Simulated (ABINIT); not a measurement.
# AlP: shift of the fundamental gap against temperature, fitted and tested on a withheld row

System: AlP, 2 Al and 2 P in the cell, space group P6_3mc. Cell as run: a = 3.831, b = 3.831, c = 6.287 Å, angles 90.0, 90.0, 120.0°, 4 atoms. From the study “Zero-point renormalisation of the gap of AlP by perturbation theory”.

Method: DFT LDA, scalar-relativistic, plane waves, PseudoDojo norm-conserving pseudopotentials (ABINIT 10.8.3). Settings shared by all rows: cutoff 24 Ha, 18×18×12 k-mesh, fixed occupations, 3×3×2 q-mesh, fine mesh 18×18×12, 18 bands, sternheimer 1, zcut 0.01 eV, froehlich correction on. The last refinement of the mesh changed the shift by +15 meV, so the sum is not converged.

Non-adiabatic Allen-Heine-Cardona theory, fixed cell.

Results; the value marked ? is withheld:

```tsv
temperature (K)	shift of the fundamental gap (meV)
0	-77
100	-104
200	-135
300	-175
400	?
500	-263
600	-307
700	-353
800	-399
```

Q: Fit the rows given and predict the shift of the fundamental gap at temperature = 400 K.

**Law.** In a one-oscillator model the gap shift follows the Bose–Einstein number n = 1/(exp(Θ/T) − 1). A scan over Θ on the fitted rows gives the least misfit at Θ = 170 K, and the rest is a straight line in n. In symbols, ΔE = c0 + c1 n, with shift of the fundamental gap in meV.

**Fit.** Least squares on 8 rows: the means are 1.95821 for n and -226.625 for the value; the sums about the means are Sxx = 18.1434 and Sxy = -1359.47. So c1 = Sxy/Sxx = -74.93 and c0 = -226.625 − c1 × 1.95821 = -79.897.

```tsv
temperature (K)	n	computed	fit	computed − fit
0	0	-77	-79.9	2.9
100	0.22352	-104	-96.6	-7.4
200	0.74647	-135	-135.8	0.8
300	1.3117	-175	-178.2	3.2
500	2.4695	-263	-264.9	1.9
600	3.053	-307	-308.7	1.7
700	3.6379	-353	-352.5	-0.5
800	4.2236	-399	-396.4	-2.6
```

An adiabatic single oscillator would have c0 = c1/2 = -37.5 meV; the fit has c0 = -79.9 meV. The two need not agree: several modes take part, and in a polar crystal a non-adiabatic part adds to the shift at all temperatures.

**Prediction.** At temperature = 400 K, n = 1.8883, so the law predicts -221.4 meV. The computed value is -218 meV, 3.4 above the prediction (1.5 % of it). The row lies between fitted rows, so this is an interpolation. The miss is about equal to the rms residual of the fit, 3.3.

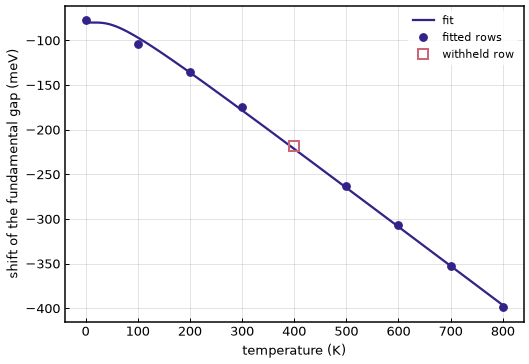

The rows, the fitted law and the withheld row.

Wall times in the study that this comes from, which may hold more runs than are used here (ABINIT, LDA, AlP, 4 atoms, cutoff 24 Ha, q-mesh 3×3×2), all on 4 MPI ranks of Arm Neoverse V1, shared host:

| run | k-mesh | dense mesh | wall time |
| --- | --- | --- | --- |
| phonons and first-order potentials by linear response | 6×6×4 | – | 11 min |
| electron-phonon self-energy | 18×18×12 | 18×18×12 | 2.8 min |

Each time is that of one step. Some steps read the files of earlier runs, which need not all be listed here.

[Launcher and loader lines and one remark on files are left out of these logs.]

[Logs are printed without paths, hosts, clocks, repeated set-up lines and the standing remarks that a program may print on its own settings, such as how far it seeks lower states.]

[Hosts, paths, dates, database ids (printed as entryN), source tags and the programs' standing remarks are cut or masked in the printed files.]
